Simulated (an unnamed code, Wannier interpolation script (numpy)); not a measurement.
# BeCo: Hall response at cheaper and tighter settings, part 2 of 2

Cheaper and tighter settings are run for BeCo. Which results move, and what do they cost?

unnamed code; PBE, plane waves, spinors with spin–orbit coupling; Wannier interpolation.

So far. Step 5 (The state with spin–orbit coupling, the unnamed code): Against the run before, the free energy moves by -425 meV an atom.

**7. Berry-phase sums**

Level of this step: Wannier interpolation of PBE plane-wave DFT on spinors with spin-orbit coupling, norm-conserving fully relativistic potentials; rigid bands, intrinsic parts; majority spin along the axis (Wannier interpolation script (numpy)).

The script again builds its own model from the overlaps and sums it.

berry.in

```
seed = w
model = projections
fermi_energy = 15.08808
temperature = 200
threads = 2
electrons = 11
moments = -0.000 0.000 0.003  0.000 -0.000 0.446
meshes = 20 20 20  45 45 45  70 70 70
reduce_mesh = true
outer_window = 5.32 62.62
frozen_window = 5.32 18.09
subspace_iterations = 15
spread_steps = 150
start = atomic
broadening = 0.1
plane = -0.0 -0.5 -0.5  0 1 0  0 0 1
plane_points = 61
node_window = 0.2
node_mesh = 14
tight_binding_limit = true
bands_file = bands.tsv
path = 0 0 0  0 0.5 0  0.5 0.5 0  0 0 0  0.5 0.5 0.5  0 0.5 0
check_window = 1.5
```

Started as:

```
> python berry.py berry.in
```

Numbers of over 12 decimals in the logs are rounded to 6 here.

Log:

```text
Wannier interpolation of Berry-phase quantities

 bands 62, functions 26, k-points 125 (5 5 5), neighbours 6
 states in the outer window: 44 to 51; frozen: 12 to 14
 subspace: Omega_I = 13.9488 A^2 after 15 iterations; least singular value of the projections 1.00e-01; spread descent 44 steps; share on the trial orbitals 0.9918
 total spread 22.7419 A^2
   n      centre (A)                     spread (A^2)
   1    0.0000    0.0000    0.0000     0.9682
   2    0.0000    0.0000    0.0000     0.9702
   3    0.0000    0.0000    0.0000     0.8171
   4    0.0000    0.0000    0.0000     0.8201
   5    0.0000    0.0000    0.0000     0.8171
   6    0.0000    0.0000    0.0000     0.8201
[...]
sums are averaged over 16 operations of the point group (8 with time reversal)
 Fermi level of the model for 11 electrons at 200 K: 15.0654 eV (-23 meV from the typed one)

 bands on the path within 1.5 eV of the Fermi level: miss against the run's own, r.m.s. 14.4 meV, largest 61 meV (969 levels)
 model ready after 10 s

 anomalous Hall conductivity at the Fermi level (S/cm)
   mesh            T = 0: yz          zx          xy    |  T: yz          zx          xy       seconds   points summed
   20   20   20          0.0         0.0       248.5  |         0.0         0.0       249.8       5.4      8000
   45   45   45          0.0         0.0       249.1  |         0.0         0.0       231.4       6.2      9375
   70   70   70          0.0         0.0       239.1  |         0.0         0.0       272.8      23.2     36000
 mesh 20 20 20: spin Hall z:xy x:yz y:zx     116.2     392.5     238.6; orbital    1063.9     830.3     815.6; Nernst   0.000   0.000  -0.389
 mesh 45 45 45: spin Hall z:xy x:yz y:zx     150.3     327.5     218.5; orbital     926.3     863.2     873.6; Nernst   0.000   0.000  -0.463
 mesh 70 70 70: spin Hall z:xy x:yz y:zx     131.1     278.1     162.1; orbital     943.5     908.9     924.0; Nernst   0.000   0.000  -0.343
 without the off-diagonal position elements, mesh 45 45 45, at T:         0.0         0.0       232.2
 largest part removed by the averaging on the shifted mesh 20 20 20 (noise of model and mesh): ahc 7, shc 133, ohc 299

 at the Fermi level, T = 200 K: states below 11.000, density of states 1.863 /eV a cell
 anomalous Nernst conductivity yz zx xy (A/(m K)):     0.000     0.000    -0.343
 plasma energies xx yy zz (eV):    6.708    6.708    6.728
 spin moment of the model (muB):    0.000    0.000    0.430
 orbital moment about the atoms (muB):   0.0000   0.0000   0.0390
 spin Hall conductivity ((hbar/e) S/cm); rows current, columns field
   x         0.0        0.0        0.0
             0.0        0.0      278.1
             0.0     -162.1        0.0
   y         0.0        0.0     -278.1
             0.0        0.0        0.0
           162.1        0.0        0.0
   z         0.0      131.1        0.0
          -131.1        0.0        0.0
             0.0        0.0        0.0
 orbital (atom-centred) Hall conductivity ((hbar/e) S/cm); rows current, columns field
   x         0.0        0.0        0.0
             0.0        0.0      908.9
             0.0     -924.0        0.0
   y         0.0        0.0     -908.9
             0.0        0.0        0.0
           924.0        0.0        0.0
   z         0.0      943.5        0.0
          -943.5        0.0        0.0
             0.0        0.0        0.0
[...]
curvature map on 61 x 61 points: largest |Omega| x y z (A^2)        0.0        3.3        9.1

 touching points of neighbouring bands within 0.2 eV: 14 found (6 s; the search isn't exhaustive)
    k (fractional)              lower band  E-EF (eV)  Chern number
   0.0276  -0.1326   0.0000       10      -0.024 line or unresolved
  -0.1326   0.0276   0.0000       10      -0.024 line or unresolved
  -0.0456  -0.0663   0.0000       10       0.133 line or unresolved
   0.0278   0.1527   0.0000       10      -0.091 line or unresolved
   0.1527   0.0278   0.0000       10      -0.091 line or unresolved
  -0.3524  -0.4045   0.5000        8       0.107 line or unresolved
  -0.4045  -0.3524   0.5000        8       0.107 line or unresolved
  -0.0313   0.1726   0.0000       10      -0.164 line or unresolved
   0.1726  -0.0313   0.0000       10      -0.164 line or unresolved
   0.3928  -0.3459  -0.5000        8       0.038 line or unresolved
  -0.3459   0.3928  -0.5000        8       0.038 line or unresolved
   0.1864  -0.1379   0.5000       11      -0.152 line or unresolved
  -0.1379   0.1864   0.5000       11      -0.152 line or unresolved
   0.1623   0.1599   0.5000       11      -0.145 line or unresolved

 done after 58 s
```

The job ended after 59 s (2 threads of Arm Neoverse V1, shared host; peak memory 0.38 GiB; 1.7 min of CPU time).

Counting electrons on the dense mesh moves the Fermi energy by -23 meV from the typed one; the mesh and smearing of the self-consistent run and the miss of the model all enter. All sums of the script use the moved value.

The model follows the run's bands within 1.5 eV of the Fermi energy to 14 meV r.m.s. and 61 meV at worst, inside the 50 and 400 meV that were set as limits.

On the meshes from coarse to fine the Hall conductivity along the spin axis at 200 K reads 250, 231 and 273 S/cm. The last step changes it by about 15 %, so the sum is not converged.

On the meshes from coarse to fine the spin Hall component z:xy at 200 K reads 116, 150 and 131 (hbar/e) S/cm. The last step changes it by about 15 %, so the sum is not converged.

**8. SCF on spinors, the unnamed code**

The chain is run anew with the cutoff, the self-consistent mesh, the Wannier mesh and the top of the frozen window raised together, so their effects aren't told apart.

Starting order: parallel moments, majority spin along (0.00, 0.00, 1.00).

input.yaml

```yaml
crystal:
  lattice:
    - [2.606, 0.0, 0.0]
    - [0.0, 2.606, 0.0]
    - [0.0, 0.0, 2.606]
  atoms:
    - { symbol: Be, position: [0.0, 0.0, 0.0] }
    - { symbol: Co, position: [0.5, 0.5, 0.5], spin: 2.0, spin_axis: [0.0, 0.0, 1.0] }
kpoints:
  mp_grid: { grid: [10, 10, 10] }
  band_path:
    path:
      - [0.0, 0.0, 0.0]
      - [0.0, 0.5, 0.0]
      - [0.5, 0.5, 0.0]
      - [0.0, 0.0, 0.0]
      - [0.5, 0.5, 0.5]
      - [0.0, 0.5, 0.0]
    npoints: 15
scf:
  occupations: { method: fermi_dirac, width: 0.05 }
  n_extra_bands: 17
  max_iter: 120
hamiltonian:
  xc: pbe
  pseudopotentials: { kind: nc_fr }
magnetization:
  noncollinear: true
  spin_orbit: true
basis:
  ecutwfc: 1310.0
output:
  write_bands: true
  eigenvalues: true
checkpoint:
  write: ck
```

Started as:

```
> dft run input.yaml --threads 2 --pin off --max-ram 5120MiB --backend cpu --events-out ev --progress --plain --runs-dir out
```

Log:

```text
[...]
Crystal: 2 atoms, lattice volume = 17.698 Å³
Basis set: ecut = 1310 eV, 1935 PW (Γ)
Bands: 38, of which v1, the nominal top of the filled ones, is band 21 counted from 1 (20 counted from 0)
Symmetry: 8 space group operations + 8 with time reversal
[...]
k-points: 126 of 1000 (time reversal used)
Projection manifold: j_resolved (fully-relativistic pseudo-atomic orbitals)
[...]
k-point 0: bands = [... 17 lower, 14.6951, 14.7338, 15.2629, 15.3075, 15.3469, 22.5879, 22.5972, 22.6678, ... 13 higher]
  k-point 1: bands = [... 17 lower, 14.6002, 14.7029, 15.1165, 15.2003, 15.3159, 21.5888, 21.5971, 22.9513, ... 13 higher]
  k-point 2: bands = [... 17 lower, 14.2783, 14.7112, 14.7692, 14.8653, 15.3397, 19.5518, 19.6420, 23.8775, ... 13 higher]
  k-point 125: bands = [... 17 lower, 15.4277, 15.9407, 15.9411, 21.5009, 21.5149, 21.7140, 21.7293, 21.7428, ... 13 higher]
[key lines of the parts left out:]
SCF converged after 15 iterations
Magnetization: |M| = 0.4829 μB,  M = (-0.0000, +0.0000, +0.4829) μB
Free energy (F): -4544.101953 eV
Fermi energy:    15.060435 eV
```

Elapsed: 76 s, on 2 threads; peak memory 0.74 GiB; 2.5 min of CPU time.

This step gave:

* Fermi energy: 15.06 eV
* magnetization: 0.4829 μB

The largest moment ends at 0.49 μB, far under the largest typed one.

Against the run before, the free energy moves by -67 meV an atom.

**9. Overlaps and projections**

The Wannier step is made anew for this run.

Trial orbitals: Be 2s, Be 2p, Co 4s, Co 4p and Co 3d (26 spinor functions). The windows are counted from the Fermi energy of the run before: outer to 48.0 eV above it, frozen to 4.0 eV.

input.yaml, the sections that differ from step 8:

```yaml
kpoints:
  mp_grid: { grid: [10, 10, 10] }
checkpoint:
  read: ck
  post_process_only: true
output:
  wannier:
    kmesh: [7, 7, 7]
    projections:
      - { species: Be, l: s, shell: 2 }
      - { species: Be, l: p, shell: 2 }
      - { species: Co, l: s, shell: 4 }
      - { species: Co, l: p, shell: 4 }
      - { species: Co, l: d, shell: 3 }
    seedname: w
    disentanglement:
      window: [5.33, 63.06]
      frozen_window: [5.33, 19.06]
      conv_tol: 1.0e-07
      mix: 1.0
    minimise: true
    conv_tol: 1.0e-05
    max_iter: 1500
    write_tb: true
    ahc: { kmesh: [21, 21, 21], sigma_tolerance_s_per_cm: 25.0 }
# crystal, scf, hamiltonian, magnetization, basis: as in step 8
```

Log:

```text
Be: the file doesn't list 2p, so it is added from the neutral free atom
Co: the file doesn't list 4p, so it is added from the neutral free atom
[...]
Crystal: 2 atoms, lattice volume = 17.698 Å³
Basis set: ecut = 1310 eV, 1935 PW (Γ)
Bands: 38, of which v1, the nominal top of the filled ones, is band 21 counted from 1 (20 counted from 0)
Symmetry: 8 space group operations + 8 with time reversal
[...]
k-point 0: bands = [... 17 lower, 14.6951, 14.7338, 15.2629, 15.3075, 15.3469, 22.5879, 22.5972, 22.6678, ... 13 higher]
  k-point 1: bands = [... 17 lower, 14.6002, 14.7029, 15.1165, 15.2003, 15.3159, 21.5888, 21.5971, 22.9513, ... 13 higher]
  k-point 2: bands = [... 17 lower, 14.2783, 14.7112, 14.7692, 14.8653, 15.3397, 19.5518, 19.6420, 23.8775, ... 13 higher]
  k-point 125: bands = [... 17 lower, 15.4277, 15.9407, 15.9411, 21.5009, 21.5149, 21.7140, 21.7293, 21.7428, ... 13 higher]
[...]
[key lines of the parts left out:]
Magnetization: |M| = 0.4829 μB,  M = (-0.0000, +0.0000, +0.4829) μB
Free energy (F): -4544.101953 eV
Fermi energy:    15.060435 eV
```

It took 3.5 min on 2 threads; peak memory 2.5 GiB; 6.9 min of CPU time.

Read from the output:

| Quantity | Value |
| --- | --- |
| gauge-invariant spread | 14.48 Å² |
| total spread | 18.75 Å² |
| line searches of the spread | 58 |
| subspace iterations | 78 |
| mean miss of frozen states between mesh points | 0.002748 eV |

The run warns that some states missed the solver's threshold; the test on the path below shows whether that reached the model.

**10. Berry-phase sums**

The script again builds its own model from the overlaps and sums it.

berry.in

```
seed = w
model = projections
fermi_energy = 15.06043
temperature = 200
threads = 2
electrons = 11
moments = 0.000 0.000 0.014  0.000 0.000 0.494
meshes = 21 21 21  49 49 49  70 70 70
reduce_mesh = true
outer_window = 5.33 62.57
frozen_window = 5.33 19.06
subspace_iterations = 15
spread_steps = 150
start = atomic
broadening = 0.1
plane = -0.5 -0.5 -0.0  1 0 0  0 1 0
plane_points = 61
node_window = 0.2
node_mesh = 14
tight_binding_limit = true
bands_file = bands.tsv
path = 0 0 0  0 0.5 0  0.5 0.5 0  0 0 0  0.5 0.5 0.5  0 0.5 0
check_window = 1.5
```

Started as:

```
> python berry.py berry.in
```

Log:

```text
Wannier interpolation of Berry-phase quantities

 bands 64, functions 26, k-points 343 (7 7 7), neighbours 6
 states in the outer window: 44 to 53; frozen: 12 to 14
 subspace: Omega_I = 14.5408 A^2 after 15 iterations; least singular value of the projections 9.60e-02; spread descent 24 steps; share on the trial orbitals 0.9945
 total spread 23.7416 A^2
   n      centre (A)                     spread (A^2)
   1    0.0000    0.0000    0.0000     1.0097
   2    0.0000    0.0000    0.0000     1.0119
   3    0.0000    0.0000    0.0000     0.8746
   4    0.0000    0.0000    0.0000     0.8775
   5    0.0000    0.0000    0.0000     0.8746
   6    0.0000    0.0000    0.0000     0.8775
[...]
sums are averaged over 16 operations of the point group (8 with time reversal)
 Fermi level of the model for 11 electrons at 200 K: 15.0604 eV (-0 meV from the typed one)

 bands on the path within 1.5 eV of the Fermi level: miss against the run's own, r.m.s. 4.0 meV, largest 28 meV (946 levels)
 model ready after 19 s

 anomalous Hall conductivity at the Fermi level (S/cm)
   mesh            T = 0: yz          zx          xy    |  T: yz          zx          xy       seconds   points summed
   21   21   21          0.0         0.0       197.3  |         0.0         0.0       203.9       6.4      9261
   49   49   49          0.0         0.0       256.6  |         0.0         0.0       208.5       9.1     13720
   70   70   70          0.0         0.0       218.2  |         0.0         0.0       267.0      28.1     43218
 mesh 21 21 21: spin Hall z:xy x:yz y:zx     139.2     430.5     288.4; orbital    1009.0     988.5     994.5; Nernst   0.000   0.000   0.401
 mesh 49 49 49: spin Hall z:xy x:yz y:zx     119.9     209.9     118.9; orbital     968.0     929.4     952.2; Nernst   0.000   0.000   0.894
 mesh 70 70 70: spin Hall z:xy x:yz y:zx     129.3     303.7     174.9; orbital     966.4     932.9     942.2; Nernst   0.000   0.000   0.157
 without the off-diagonal position elements, mesh 49 49 49, at T:         0.0         0.0       209.6
 largest part removed by the averaging on the shifted mesh 21 21 21 (noise of model and mesh): ahc 10, shc 71, ohc 65

 at the Fermi level, T = 200 K: states below 11.000, density of states 1.862 /eV a cell
 anomalous Nernst conductivity yz zx xy (A/(m K)):     0.000     0.000     0.157
 plasma energies xx yy zz (eV):    6.745    6.745    6.769
 spin moment of the model (muB):    0.000    0.000    0.453
 orbital moment about the atoms (muB):   0.0000   0.0000   0.0409
 spin Hall conductivity ((hbar/e) S/cm); rows current, columns field
   x         0.0        0.0        0.0
             0.0        0.0      303.7
             0.0     -174.9        0.0
   y         0.0        0.0     -303.7
             0.0        0.0        0.0
           174.9        0.0        0.0
   z         0.0      129.3        0.0
          -129.3        0.0        0.0
             0.0        0.0        0.0
 orbital (atom-centred) Hall conductivity ((hbar/e) S/cm); rows current, columns field
   x         0.0        0.0        0.0
             0.0        0.0      932.9
             0.0     -942.2        0.0
   y         0.0        0.0     -932.9
             0.0        0.0        0.0
           942.2        0.0        0.0
   z         0.0      966.4        0.0
          -966.4        0.0        0.0
             0.0        0.0        0.0
[...]
curvature map on 61 x 61 points: largest |Omega| x y z (A^2)        0.0        0.0        9.8

 touching points of neighbouring bands within 0.2 eV: 23 found (14 s; the search isn't exhaustive)
    k (fractional)              lower band  E-EF (eV)  Chern number
   0.1650   0.0252   0.0000       10      -0.122 line or unresolved
   0.0252   0.1650   0.0000       10      -0.122 line or unresolved
   0.0257  -0.1313   0.0000       10      -0.005 line or unresolved
  -0.1313   0.0257   0.0000       10      -0.005 line or unresolved
  -0.0597  -0.0487   0.0000       10       0.156 line or unresolved
   0.0620   0.4911  -0.5000       11      -0.130 line or unresolved
   0.4911   0.0620  -0.5000       11      -0.130 line or unresolved
  -0.3290  -0.3654  -0.5000        8      -0.179 line or unresolved
  -0.3654  -0.3290  -0.5000        8      -0.179 line or unresolved
  -0.4117   0.3587   0.5000        8       0.133 line or unresolved
   0.3587  -0.4117   0.5000        8       0.133 line or unresolved
  -0.4132  -0.3594  -0.5000        8       0.141 line or unresolved
  -0.3594  -0.4132  -0.5000        8       0.141 line or unresolved
  -0.1260  -0.1992  -0.5000       11      -0.140 line or unresolved
  -0.1992  -0.1260  -0.5000       11      -0.140 line or unresolved
   0.0504   0.0576   0.0000       10       0.157 line or unresolved
   0.3986  -0.3520   0.5000        8       0.060 line or unresolved
  -0.3520   0.3986   0.5000        8       0.060 line or unresolved
   0.1856  -0.1368  -0.5000       11      -0.132 line or unresolved
  -0.1368   0.1856  -0.5000       11      -0.132 line or unresolved
   0.1538   0.1666  -0.5000       11      -0.125 line or unresolved
  -0.1771   0.1441  -0.5000       11      -0.128 line or unresolved
   0.1441  -0.1771  -0.5000       11      -0.128 line or unresolved

 done after 90 s
```

The job ended after 90 s (2 threads; peak memory 0.69 GiB; 2.4 min of CPU time).

The model follows the run's bands within 1.5 eV of the Fermi energy to 4.0 meV r.m.s. and 28 meV at worst, inside the 50 and 400 meV that were set as limits.

On the meshes from coarse to fine the Hall conductivity along the spin axis at 200 K reads 204, 208 and 267 S/cm. The last step changes it by about 22 %, so the sum is not converged.

On the meshes from coarse to fine the spin Hall component z:xy at 200 K reads 139, 120 and 129 (hbar/e) S/cm. The last step changes it by about 7 %.

**11. Side by side**

```tsv
run	Hall conductivity along the spin axis (S/cm)	spin Hall conductivity ((hbar/e) S/cm)	miss along the path near the Fermi energy, r.m.s. (eV)	core-minutes
910 eV, SCF 7×7×7, Wannier 4×4×4	210	133	0.0308	4.8
1040 eV, SCF 8×8×8, Wannier 5×5×5	273	131	0.0144	6.9
1310 eV, SCF 10×10×10, Wannier 7×7×7	267	129	0.00396	13
```

The runs together. The anomalous Hall conductivity by shift of the Fermi energy, zero at the neutral filling:

```tsv
shift of the Fermi energy (eV)	910 eV, SCF 7×7×7, Wannier 4×4×4 (S/cm)	1040 eV, SCF 8×8×8, Wannier 5×5×5 (S/cm)	1310 eV, SCF 10×10×10, Wannier 7×7×7 (S/cm)
-1.4	-540	-44.9	29.6
-1.2	498	639	627
-1.0	264	-435	-382
-0.8	-536	-993	-936
-0.6	-1410	-1215	-1405
-0.4	-752	-333	-313
-0.2	142	-39.6	-36.3
0.0	210	273	267
0.2	137	114	132
0.4	3.4	-33.4	-5.2
0.6	-55.2	-25.8	-1.90
0.8	-88.1	-38	0.6
1.0	48.4	58.1	52.9
1.2	24.1	28.2	22.1
1.4	4.90	9.80	10.4
```

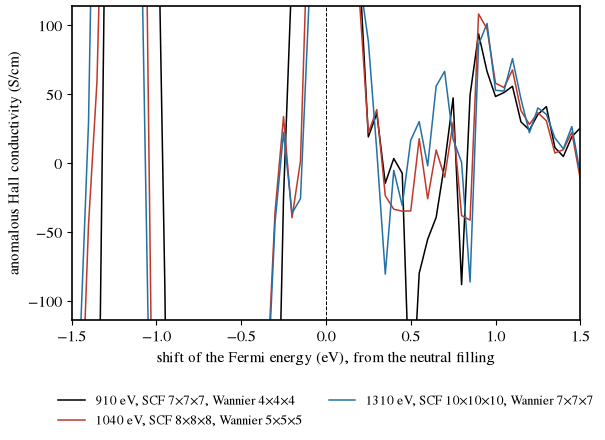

Anomalous Hall conductivity against shift of the Fermi energy.

**12. Outcome**

| Item | Value |
| --- | --- |
| Hall conductivity along the spin axis, 910 eV, SCF 7×7×7, Wannier 4×4×4 | 210 S/cm, in doubt |
| Hall conductivity along the spin axis, 1040 eV, SCF 8×8×8, Wannier 5×5×5 | 273 S/cm, in doubt |
| Hall conductivity along the spin axis, 1310 eV, SCF 10×10×10, Wannier 7×7×7 | 267 S/cm, in doubt |

What this shows: From the first to the last of the runs compared the Hall conductivity along the spin axis goes from 210 to 267 S/cm, at 2.6 times the cost; the last two runs differ by about 6, less than the last mesh step of their own sums (59), so at the Fermi energy no effect of these settings is shown. In doubt for 910 eV, SCF 7×7×7, Wannier 4×4×4: the Hall value (not converged in the mesh). In doubt for 1040 eV, SCF 8×8×8, Wannier 5×5×5: the Hall value (not converged in the mesh) and the spin Hall value (not converged in the mesh; on the coarsest mesh the averaging over the point group removed a part that isn't small against it). In doubt for 1310 eV, SCF 10×10×10, Wannier 7×7×7: the Hall value (not converged in the mesh). The spin Hall value goes 133 → 131? → 129 (? marks a value in doubt). The net moment goes 0.32 → 0.43 → 0.48 μB, and the miss along the path 31 → 14 → 4.0 meV. Only the intrinsic part is computed; wherever there are carriers, scattering adds side-jump and skew parts of either sign. The moments ended far under the typed ones, so the state and its Hall response may hang strongly on the settings.

[Logs and program files are shortened in this print: banners, set-up blocks, solver, clock and traceback lines can be left out without a mark of their own.]

[Logs are printed without paths, hosts, clocks, repeated set-up lines and the standing remarks that a program may print on its own settings, such as how far it seeks lower states.]

[Hosts, paths, dates, database ids (printed as entryN), source tags and the programs' standing remarks are cut or masked in the printed files.]

[Where a cell is said to come from a database of computed structures, the database is the Materials Project.]

[Lattice constants of own cells that a recipe calls measured were typed without a cited source.]
